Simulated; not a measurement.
# HfGe (triplet): one geometry, many settings

Aim: run HfGe (triplet) at one geometry under a spread of methods and options, and see what each costs and gives.

Computed with an electronic-structure code, Gaussian basis. Level: the settings change from run to run.

25 further runs of the same task are left out: 11 for a known fault of the program, 3 that didn't finish, 11 set aside as unsound or not needed.

### Step 1. The geometry

The geometry is a PBE0/def2-TZVP stationary point (not a proven minimum). No spin-orbit coupling is included. Elements past krypton take def2 core potentials. The filled d shell of Ge may be among the frozen orbitals whatever the setting's name suggests; the logs give the count.

2 atoms, charge 0, spin multiplicity 3.

Atoms are counted from 1 here; the program's logs count them from 0.

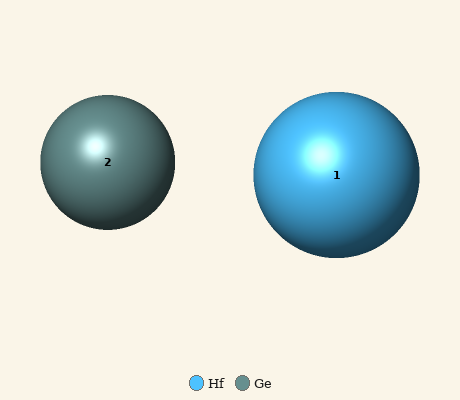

The geometry (hafnium blue, germanium teal); atoms are numbered from 1 in the order of the file.

### Step 2. BCCD(T)/def2-SVP

in.yaml reads:

```yaml
crystal:
  periodic: [false, false, false]
  atoms:
    - {symbol: Hf, position_ang: [0.000000, 0.000000, 0.000000]}
    - {symbol: Ge, position_ang: [0.000000, 0.000000, 2.460290]}
basis:
  gaussian: {orbitals: def2-SVP}
magnetization: {spin_polarized: false, initial_magnetization: 2}
hamiltonian: {xc: {name: B3LYP}}
correlation: {method: bccd_t, electrons: outside_noble_gas}
accuracy: high
scf: {lower_state_search: light}
```

Run with:

```
> dft run in.yaml --threads 1 --pin off --events-out ev --progress --plain --max-ram 2393MiB
```

Standard output, cut to the lines that bear on the results:

```text
Functional definition: B3LYP
  name "B3LYP"
  cite "Stephens, Devlin, Chabalowski & Frisch, J. Phys. Chem. 98, 11623 (1994) doi:10.1021/j100096a001"
  cite "Becke, Phys. Rev. A 38, 3098 (1988) doi:10.1103/PhysRevA.38.3098"
  cite "Lee, Yang & Parr, Phys. Rev. B 37, 785 (1988) doi:10.1103/PhysRevB.37.785"
  cite "Vosko, Wilk & Nusair, Can. J. Phys. 58, 1200 (1980) doi:10.1139/p80-159"
[...]
1163 factors; integrals over basis functions are off by at most 4.4e-9 eV
[...]
mean field -57815.02867767 eV, -2124.6631154706 hartree, gradient 7.2e-8 eV, S^2 2.000000; 13 other end points of the search recorded, 0 dependent functions left out
unrestricted determinant -57754.78748503 eV, -2122.4492924737 hartree, S^2 3.2008
18 core orbitals not correlated: weight in the atoms' cores, before any rotation towards them, 0.999 or more for the frozen orbitals, at most 0.001 for the correlated occupied ones
reference -57753.23221200 eV, -2122.3921372444 hartree; 5, 3 occupied and 41, 43 virtual orbitals, 1163 factors
second order -4.85438475 eV of doubles, -0.36986864 eV of singles
cycle   1  -4.60858056 eV  change    5.8e-1 eV  update   1.9e-1
[...]
cycle  44  -5.11130223 eV  change   8.3e-14 eV  update  7.2e-10
perturbative correction -0.39582796 eV, -0.0145464092 hartree
Total energy: -57758.73934219 eV, -2122.5945205459 hartree
```

Run time: 42 s. Hardware: 1 thread of Intel Xeon 6975P-C, shared host; peak memory 0.31 GiB.

From the report: correlation -5.5071 eV; largest double amplitude 0.11.

### Step 3. BCCD(T)/def2-mTZVP

in.yaml reads:

```yaml
crystal:
  periodic: [false, false, false]
  atoms:
    - {symbol: Hf, position_ang: [0.000000, 0.000000, 0.000000]}
    - {symbol: Ge, position_ang: [0.000000, 0.000000, 2.460290]}
basis:
  gaussian: {orbitals: def2-mTZVP}
magnetization: {spin_polarized: true, initial_magnetization: 2}
hamiltonian: {xc: {name: r2SCAN}}
correlation: {method: bccd_t, electrons: outside_noble_gas}
```

Same command.

Standard output, cut to the lines that bear on the results:

```text
Functional definition: r2SCAN
  name "r2SCAN"
  cite "Furness, Kaplan, Ning, Perdew & Sun, J. Phys. Chem. Lett. 11, 8208 (2020) doi:10.1021/acs.jpclett.0c02405"
  cite "Furness, Kaplan, Ning, Perdew & Sun, J. Phys. Chem. Lett. 11, 9248 (2020) doi:10.1021/acs.jpclett.0c03077"
  parent r2scan
[...]
741 factors; integrals over basis functions are off by at most 2.3e-4 eV
[...]
mean field -57820.38037525 eV, -2124.8597867290 hartree, gradient 2.3e-6 eV, S^2 2.332740; 10 other end points of the search recorded, 0 dependent functions left out
18 core orbitals not correlated: weight in the atoms' cores, before any rotation towards them, 0.998 or more for the frozen orbitals, at most 0.002 for the correlated occupied ones
reference -57760.46641011 eV, -2122.6579891213 hartree; 5, 3 occupied and 49, 51 virtual orbitals, 741 factors
second order -3.98330078 eV of doubles, -0.33911203 eV of singles
cycle   1  -4.17820203 eV  change    1.2e-1 eV  update   1.3e-1
[...]
cycle  21  -4.59103789 eV  change   -4.9e-6 eV  update   6.4e-6
perturbative correction -0.34883559 eV, -0.0128194716 hartree
Total energy: -57765.40628359 eV, -2122.8395261234 hartree
```

Run time: 64 s. Hardware: 1 thread of Intel Xeon 6975P-C, shared host; peak memory 0.27 GiB.

From the report: ⟨S²⟩ of the determinant 2.333 (pure triplet: 2.00); correlation -4.9399 eV; largest double amplitude 0.11.

### Step 4. BCCD/def2-SVP

in.yaml reads:

```yaml
crystal:
  periodic: [false, false, false]
  atoms:
    - {symbol: Hf, position_ang: [0.000000, 0.000000, 0.000000]}
    - {symbol: Ge, position_ang: [0.000000, 0.000000, 2.460290]}
basis:
  gaussian: {orbitals: def2-SVP}
magnetization: {spin_polarized: true, initial_magnetization: 2}
hamiltonian: {xc: {name: r2SCAN}}
correlation: {method: bccd, electrons: outside_noble_gas, diis_vectors: 12}
```

Launched as before.

Standard output, cut to the lines that bear on the results:

```text
Functional definition: r2SCAN
  name "r2SCAN"
  cite "Furness, Kaplan, Ning, Perdew & Sun, J. Phys. Chem. Lett. 11, 8208 (2020) doi:10.1021/acs.jpclett.0c02405"
  cite "Furness, Kaplan, Ning, Perdew & Sun, J. Phys. Chem. Lett. 11, 9248 (2020) doi:10.1021/acs.jpclett.0c03077"
  parent r2scan
[...]
637 factors; integrals over basis functions are off by at most 6.5e-4 eV
[...]
mean field -57813.59249370 eV, -2124.6103366829 hartree, gradient 6.5e-9 eV, S^2 2.356243; 15 other end points of the search recorded, 0 dependent functions left out
18 core orbitals not correlated: weight in the atoms' cores, before any rotation towards them, 0.998 or more for the frozen orbitals, at most 0.002 for the correlated occupied ones
reference -57753.60182724 eV, -2122.4057203537 hartree; 5, 3 occupied and 41, 43 virtual orbitals, 637 factors
second order -4.33827848 eV of doubles, -0.31681336 eV of singles
cycle   1  -4.31647027 eV  change    3.2e-1 eV  update   1.5e-1
[...]
cycle  21  -4.72402848 eV  change   -3.1e-6 eV  update   6.1e-6
WARN: the results are in doubt because among natural orbitals full CI differs from the method by -0.131 eV
Total energy: -57758.32585572 eV, -2122.5793251982 hartree
In doubt: among natural orbitals full CI differs from the method by -0.131 eV
```

Wall time 85 s (1 thread of Intel Xeon 6975P-C, shared host).

From the report: ⟨S²⟩ of the determinant 2.356 (pure triplet: 2.00); correlation -4.7240 eV; largest double amplitude 0.10. The program marks this result as in doubt; its last lines say why.

### Step 5. All runs side by side

 † marks a result that the program doubts.

```csv
level,correlated,functions,energy (eV),time
BCCD(T)/def2-SVP (on B3LYP orbitals),outside noble gas,64,-57758.7393,42 s
BCCD(T)/def2-mTZVP (on r2SCAN orbitals),outside noble gas,72,-57765.4063,64 s
BCCD/def2-SVP (on r2SCAN orbitals) †,outside noble gas,64,-57758.3259,85 s
```

### Step 6. Results

```
quantity                                       value
    runs                                           3
quickest  BCCD(T)/def2-SVP (on B3LYP orbitals), 42 s
 slowest  BCCD/def2-SVP (on r2SCAN orbitals) †, 85 s
```

**Reading.** Total energies in different bases, with other cores or another treatment of relativity can't be set against each other. BCCD/def2-SVP (on r2SCAN orbitals) † took 2 times as long as BCCD(T)/def2-SVP (on B3LYP orbitals); the jobs differ in more than the method.
